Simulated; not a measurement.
# Relaxation around a Ti interstitial in TiO₂

A Ti interstitial in TiO₂, a crystal with space group Pbcn: neutral, in a supercell of 49 atoms. The atoms were relaxed with r²SCAN.

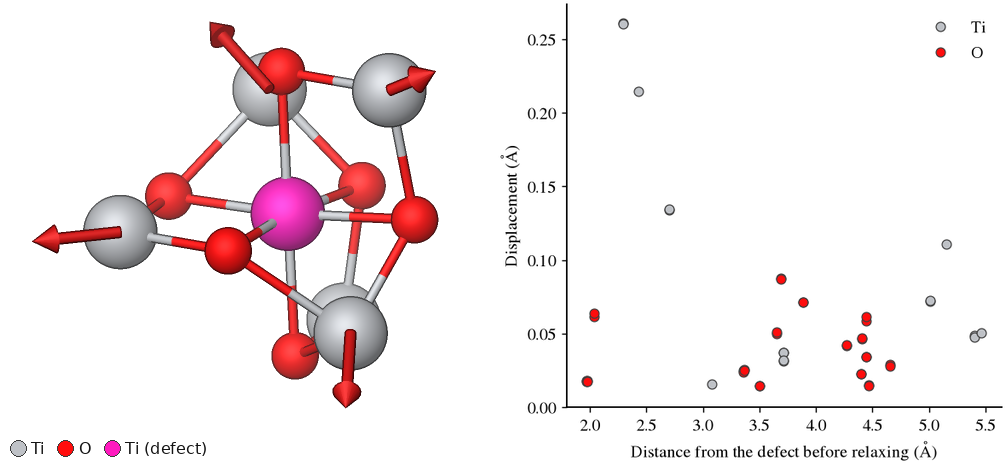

Left: the surroundings of the defect before relaxing, with arrows 6 times as long as the displacements. Right: how far each other atom moves.

The nearest neighbours of the Ti atom are six O. Their distance from it shrinks from 1.99 to 1.98 Å on average. Most of their motion is sideways. The largest displacement of another atom is 0.26 Å; beyond 4.3 Å, half the shortest distance between a defect and its periodic image, no atom moves by more than 0.12 Å.

The run (relaxation of atoms, r2SCAN, Ti17O32, 49 atoms, k-mesh 1×1×1, cutoff 500 eV) took 1.7 min on 4 threads of Arm Neoverse V2, shared host.
